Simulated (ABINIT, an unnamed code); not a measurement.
# A GW chain in ABINIT: Ca2Pb (Fm-3m), part 2 of 2

Aim: the G0W0 gap of Ca2Pb (Fm-3m) on LDA, step by step.

ABINIT 10.8.3.22 (patched build); LDA and many-body steps on it, plane waves. Known limits of the many-body steps: not at the basis limit; exchange with frozen shells missing; mesh may overstate the screening; no spin-orbit coupling; coarse k mesh.

So far. Step 2 (Ground state): The gap is indirect, with the least direct gap 0.05 eV higher. Step 3 (Empty states on the mesh, 2×2×2 mesh, 213 bands): On this mesh the gap is 0.672 eV.

**4. Screening, 2×2×2 mesh, 195 bands, screening to 176.9 eV**

The RPA dielectric matrix is built and inverted for each q.

This step: RPA screening on LDA, plane waves, norm-conserving pseudopotentials.

run.abi reads:

```
acell 3*1.0 Angstrom
rprim 
  0.000000000000 3.801573480000 3.801573480000
  3.801573480000 0.000000000000 3.801573480000
  3.801573480000 3.801573480000 0.000000000000
ntypat 2
znucl 20 82
natom 3
typat 1 1 2
xred 
  0.750000000000 0.750000000000 0.750000000000
  0.250000000000 0.250000000000 0.250000000000
  0.000000000000 0.000000000000 0.000000000000
pp_dirpath "pseudos"
pseudos "Ca.upf, Pb.upf"
ecut 30
ngkpt 2 2 2
nshiftk 1
shiftk 0 0 0
kptopt 1
chksymbreak 0
istwfk *1
occopt 1
irdwfk 1
optdriver 3
nband 195
ecuteps 6.5
inclvkb 2
awtr 1
symchi 1
indata_prefix "in"
outdata_prefix "out"
tmpdata_prefix "tmp"
```

On the command line:

```sh
abinit run.abi > log
```

Numbers of over 12 decimals in the logs are rounded to 6 here.

The program printed:

```text
.Version 10.8.3.22 of ABINIT. v10.8.2 released Aug 2026.

 Symmetries : space group Fm -3 m (#225); Bravais cF (face-center cubic)
[... echo of the input left out ...]
== DATASET  1 ==================================================================
-   mpi_nproc: 1, omp_nthreads: -1 (-1 if OMP is not activated)

--- !DatasetInfo
iteration_state: {dtset: 1, }
dimensions: {natom: 3, nkpt: 3, mband: 195, nsppol: 1, nspinor: 1, nspden: 1, mpw: 5817, }
cutoff_energies: {ecut:  30.0, pawecutdg:  -1.0, }
electrons: {nelect:   3.40000000E+01, charge:   0.00000000E+00, occopt:   1.00000000E+00, tsmear:   1.00000000E-02, }

 SCREENING: Calculation of the susceptibility and dielectric matrices

 Based on a program developped by R.W. Godby, V. Olevano, G. Onida, and L. Reining.
 Incorporated in ABINIT by V. Olevano, G.-M. Rignanese, and M. Torrent.
.Using double precision arithmetic ; gwpc =  8

[... cell and pseudopotentials left out ...]
--------------------------------------------------------------------------------

 ==== K-mesh for the wavefunctions ====
 Number of points in the irreducible wedge :     3
[... list of points left out ...]
 Together with 48 symmetry operations and time-reversal symmetry
 yields     8 points in the full Brillouin Zone.

 ==== Q-mesh for the screening function ====
 Number of points in the irreducible wedge :     3
[... list of points left out ...]
 Together with 48 symmetry operations and time-reversal symmetry
 yields     8 points in the full Brillouin Zone.

 setmesh: FFT mesh size selected  =    40x   40x   40
          total number of points  =        64000

 vcoul_init : cutoff-mode = AUXILIARY_FUNCTION
 q-points for optical limit:   1
     1)      0.000010    0.000020    0.000030

- screening: taking advantage of time-reversal symmetry
- Maximum band index for partially occupied states nbvw = 17
- Remaining bands to be divided among processors   nbcw = 178
- Number of bands treated by each node ~178

 Number of electrons calculated from density =   34.0000; Expected =   34.0000
 average of density, n =  0.045852
 r_s =    1.7332
 omega_plasma =   20.6555 [eV]

 calculating chi0 at frequencies [eV] :
  1    0.000000E+00    0.000000E+00
  2    0.000000E+00    2.065555E+01

--------------------------------------------------------------------------------
  q-point number  1        q = ( 0.000000, 0.000000, 0.000000) [r.l.u.]
--------------------------------------------------------------------------------
[... chi0 elements left out ...]
 For q-point:  0.000010 0.000020 0.000030
  dielectric constant =  57.0767
  dielectric constant without local fields =  74.3695

  Average fulfillment of the sum rule on Im[epsilon] for q-point    1 :     82.91  [%]
[... wings left out ...]
  q-point number  2        q = ( 0.500000, 0.000000, 0.000000) [r.l.u.]
--------------------------------------------------------------------------------
[... chi0 elements left out ...]
  Average fulfillment of the sum rule on Im[epsilon] for q-point    2 :     90.86  [%]

 [... 1 further q-points ...]
```

Hardware: 1 MPI rank of Arm Neoverse V1, shared host.

This step gave:

| Quantity | Value |
| --- | --- |
| ε∞ with local fields, on this mesh, along the program's q direction | 57.08 |
| the same without local fields | 74.37 |
| plasma frequency | 20.66 eV |
| plane waves in the screening matrix | 561 |

Local fields lower ε∞ by 23 %. On a Γ-centred mesh this coarse the value itself is usually too large, while a short band sum pulls it down.

**5. Self-energy, 2×2×2 mesh, 195 bands, screening to 176.9 eV**

The self-energy is evaluated for the states that the input lists, and the levels follow from it, in one-shot runs by the linearised quasiparticle equation.

This step: G0W0 on LDA, plane waves, norm-conserving pseudopotentials.

Edit run.abi of step 4 so:

```diff
@@ -24,8 +24,19 @@
 irdwfk 1
-optdriver 3
+optdriver 4
 nband 195
+gwcalctyp 0
+ecutsigx 30
+symsigma 1
+nkptgw 3
+kptgw 
+  0.5000000000 0.0000000000 0.0000000000
+  0.5000000000 0.5000000000 0.0000000000
+  0.0000000000 0.0000000000 0.0000000000
+bdgw 
+  16 20
+  16 19
+  15 20
 ecuteps 6.5
-inclvkb 2
-awtr 1
-symchi 1
+irdscr 1
+ppmodel 1
 indata_prefix "in"
```

On the command line:

```sh
abinit run.abi > log
```

The program printed:

```text
.Version 10.8.3.22 of ABINIT. v10.8.2 released Aug 2026.

 Symmetries : space group Fm -3 m (#225); Bravais cF (face-center cubic)
[... echo of the input left out ...]
== DATASET  1 ==================================================================
-   mpi_nproc: 1, omp_nthreads: -1 (-1 if OMP is not activated)

--- !DatasetInfo
iteration_state: {dtset: 1, }
dimensions: {natom: 3, nkpt: 3, mband: 195, nsppol: 1, nspinor: 1, nspden: 1, mpw: 5817, }
cutoff_energies: {ecut:  30.0, pawecutdg:  -1.0, }
electrons: {nelect:   3.40000000E+01, charge:   0.00000000E+00, occopt:   1.00000000E+00, tsmear:   1.00000000E-02, }

 SIGMA: Calculation of the GW corrections

 Based on a program developped by R.W. Godby, V. Olevano, G. Onida, and L. Reining.
 Incorporated in ABINIT by V. Olevano, G.-M. Rignanese, and M. Torrent.
.Using double precision arithmetic ; gwpc =  8

[... cell and pseudopotentials left out ...]
--------------------------------------------------------------------------------

 ==== K-mesh for the wavefunctions ====
 Number of points in the irreducible wedge :     3
[... list of points left out ...]
 Together with 48 symmetry operations and time-reversal symmetry
 yields     8 points in the full Brillouin Zone.

 ==== Q-mesh for screening function ====
 Number of points in the irreducible wedge :     3
[... list of points left out ...]
 Together with 48 symmetry operations and time-reversal symmetry
 yields     8 points in the full Brillouin Zone.

 vcoul_init : cutoff-mode = AUXILIARY_FUNCTION
 q-points for optical limit:   1
     1)      0.000010    0.000020    0.000030
 setmesh: FFT mesh size selected  =    50x   50x   50
          total number of points  =       125000

 Number of electrons calculated from density =   34.0000; Expected =   34.0000
 average of density, n =  0.045852
 r_s =    1.7332
 omega_plasma =   20.6555 [eV]

 === KS Band Gaps ===
  >>>> For spin  1
   Minimum direct gap =   0.7222 [eV], located at k-point      :   0.5000  0.5000  0.0000
   Fundamental gap    =   0.6721 [eV], Top of valence bands at :   0.5000  0.0000  0.0000
                                       Bottom of conduction at :   0.5000  0.5000  0.0000
 SIGMA fundamental parameters:
 PLASMON POLE MODEL  1
 number of plane-waves for SigmaX                 5817
 number of plane-waves for SigmaC and W            561
 number of plane-waves for wavefunctions          5817
 number of bands                                   195
 number of independent spin polarizations            1
 number of spinorial components                      1
 number of k-points in IBZ                           3
 number of q-points in IBZ                           3
 number of symmetry operations                      48
 number of k-points in BZ                            8
 number of q-points in BZ                            8
 number of frequencies for dSigma/dE                 9
 frequency step for dSigma/dE [eV]                0.25
 number of omega for Sigma on real axis              0
 max omega for Sigma on real axis  [eV]           0.00
 zcut for avoiding poles [eV]                     0.10

 EPSILON^-1 parameters (SCR file):
 dimension of the eps^-1 matrix on file            561
 dimension of the eps^-1 matrix used               561
 number of plane-waves for wavefunctions          5817
 number of bands                                   195
 number of q-points in IBZ                           3
 number of frequencies                               2
 number of real frequencies                          1
 number of imag frequencies                          1

 matrix elements of self-energy operator (all in [eV])

 Perturbative Calculation

--- !SelfEnergy_ee
iteration_state: {dtset: 1, }
kpoint     : [   0.500,    0.000,    0.000, ]
spin       : 1
KS_gap     :    2.080
QP_gap     :    2.768
Delta_QP_KS:    0.688
data: !SigmaeeData |
     Band     E0 <VxcDFT>   SigX SigC(E0)      Z dSigC/dE  Sig(E)    E-E0       E
       16   3.272 -10.570 -11.729   0.877   0.777  -0.287 -10.789  -0.219   3.053
       17   3.272 -10.570 -11.729   0.877   0.777  -0.287 -10.789  -0.219   3.053
       18   5.351  -9.165  -4.494  -4.066   0.777  -0.288  -8.696   0.470   5.821
       19   5.525 -10.666  -5.051  -4.493   0.761  -0.314  -9.812   0.854   6.379
       20   5.525 -10.666  -5.051  -4.493   0.761  -0.314  -9.812   0.854   6.379

--- !SelfEnergy_ee
iteration_state: {dtset: 1, }
kpoint     : [   0.500,    0.500,    0.000, ]
spin       : 1
KS_gap     :    0.722
QP_gap     :    1.563
Delta_QP_KS:    0.841
data: !SigmaeeData |
     Band     E0 <VxcDFT>   SigX SigC(E0)      Z dSigC/dE  Sig(E)    E-E0       E
       16   3.222  -9.967 -11.595   1.061   0.780  -0.283 -10.409  -0.443   2.779
       17   3.222  -9.967 -11.595   1.061   0.780  -0.283 -10.409  -0.443   2.779
       18   3.944  -7.924  -3.696  -3.721   0.785  -0.273  -7.526   0.399   4.343
       19   4.752 -10.350  -5.027  -4.282   0.767  -0.304  -9.552   0.798   5.550

--- !SelfEnergy_ee
iteration_state: {dtset: 1, }
kpoint     : [   0.000,    0.000,    0.000, ]
spin       : 1
KS_gap     :    1.100
QP_gap     :    1.497
Delta_QP_KS:    0.397
data: !SigmaeeData |
     Band     E0 <VxcDFT>   SigX SigC(E0)      Z dSigC/dE  Sig(E)    E-E0       E
       15   3.056 -10.529 -11.430   0.764   0.776  -0.289 -10.636  -0.106   2.949
       16   3.056 -10.529 -11.430   0.764   0.776  -0.289 -10.636  -0.106   2.949
       17   3.056 -10.529 -11.430   0.764   0.776  -0.289 -10.636  -0.106   2.949
       18   4.156  -8.714  -4.718  -3.628   0.790  -0.266  -8.423   0.290   4.447
       19   5.088 -11.732  -5.682  -4.607   0.756  -0.322 -10.641   1.091   6.180
       20   5.088 -11.732  -5.682  -4.607   0.756  -0.322 -10.641   1.091   6.180

 New Fermi energy :        1.358985E-01 Ha ,    3.697986E+00 eV

 === QP Band Gaps ===
  >>>> For spin  1
   Minimum direct gap =   1.4971 [eV], located at k-point      :   0.0000  0.0000  0.0000
   Fundamental gap    =   1.2893 [eV], Top of valence bands at :   0.5000  0.0000  0.0000
                                       Bottom of conduction at :   0.5000  0.5000  0.0000

== END DATASET(S) ==============================================================
================================================================================

 -outvars: echo values of variables after computation  --------
           etotal      0.0000000000E+00
            nband         195
             nkpt           3
          spgroup         225
 [... the other variables as echoed above ...]

 Calculation completed.
```

This step gave:

| Property | Result |
| --- | --- |
| G0W0 gap on the points computed | 1.29 eV |
| starting gap on the mesh | 0.6721 eV |
| k of the valence top | 0.5, 0, 0 |
| k of the conduction bottom | 0.5, 0.5, 0 |
| Z at the valence top | 0.777 |
| Z at the conduction bottom | 0.785 |
| least direct G0W0 gap on the computed points | 1.498 eV |

The gap on the mesh goes from 0.67 eV to 1.29 eV, a correction of +0.62 eV.

Limits: finite bands, cutoff and mesh; model gap, bands may invert with spin-orbit coupling; exchange with frozen shells missing; no spin-orbit coupling; coarse k mesh. v1 is the top filled band, c1 the lowest empty one. The levels before and after the correction (eV, zero at the valence-band top of each column):

|  | conduction bottom | valence top |
| --- | --- | --- |
| Kohn-Sham | 0.67 | 0.00 |
| G0W0 | 1.29 | 0.00 |

|  | level | energy (eV) |
| --- | --- | --- |
| Kohn-Sham | (0.5 0 0) v2-v1 | 0.000 |
| Kohn-Sham | (0.5 0 0) c1 | 2.079 |
| Kohn-Sham | (0.5 0 0) c2-c3 | 2.253 |
| Kohn-Sham | (0.5 0.5 0) v2-v1 | -0.050 |
| Kohn-Sham | (0.5 0.5 0) c1 | 0.672 |
| Kohn-Sham | (0.5 0.5 0) c2 | 1.481 |
| G0W0 | (0.5 0 0) v2-v1 | 0.000 |
| G0W0 | (0.5 0 0) c1 | 2.768 |
| G0W0 | (0.5 0 0) c2-c3 | 3.326 |
| G0W0 | (0.5 0.5 0) v2-v1 | -0.274 |
| G0W0 | (0.5 0.5 0) c1 | 1.290 |
| G0W0 | (0.5 0.5 0) c2 | 2.497 |

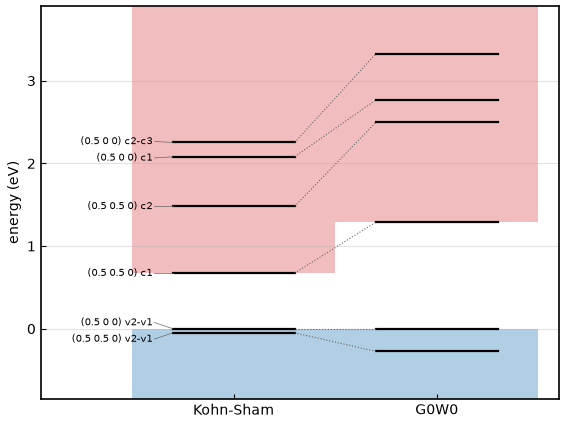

Levels before and after the correction. Shaded: valence and conduction bands.

**7. Summary of results**

* LDA gap: 0.67 eV, indirect
* G0W0 gap on the mesh: 1.29 eV
* GW settings: 2×2×2 mesh, 195 bands, screening to 176.9 eV, Godby-Needs plasmon pole
* known limits: not at the basis limit; exchange with frozen shells missing; mesh may overstate the screening; no spin-orbit coupling; coarse k mesh

G0W0 moves the gap on the mesh from 0.67 eV to 1.29 eV (+0.62 eV), with Z of 0.78 and 0.79 at the edges. Local fields lower the RPA ε∞ on this mesh from 74.37 to 57.08; a Γ-centred mesh this coarse tends to raise both, most where the direct gap is narrow, while a short band sum lowers them. Bands and cutoff are finite, so the gap is not at the basis limit. The miss can reach some tenths of an eV and take either sign; the mesh is an error of its own. The 2×2×2 mesh is coarse for this cell, which bears on the long-range parts of exchange and screening. Where an edge is built on 6p states of lead, bismuth or thallium, scalar-relativistic gaps usually stand too wide, by a few tenths to over one eV. The norm-conserving file of at least one element keeps a d shell over frozen s and p shells of the same row. Exchange with those shells is missing from the self-energy, an error of 0.3 to 0.9 eV in cases checked, whose sign depends on which edge lies on those atoms. The RPA ε∞ on this mesh reaches over 25; with a narrow direct gap a coarse mesh can overstate it, and the correction is then too small. The many-body steps are scalar-relativistic: spin-orbit coupling is not in them.

[Paths, hosts, dates, memory and timing lines, banners, echoed tables and standing remarks are left out of the program output.]

[Logs are printed without paths, hosts, clocks, repeated set-up lines and the standing remarks that a program may print on its own settings, such as how far it seeks lower states.]

[Runs of the session that timed out or met a known fault of the program may be left out.]

[Hosts, paths, dates, database ids (printed as entryN), source tags and the programs' standing remarks are cut or masked in the printed files.]

[G0W0 gaps are taken among the corrected bands and points alone; a level outside them can change the order at an edge.]

[Where the unnamed code stands beside ABINIT at settings called matched, ABINIT's density can come from a denser mesh and the files from another edition; pairs whose starting gaps differed by over 0.03 eV were left out, so agreement reads better than it is.]
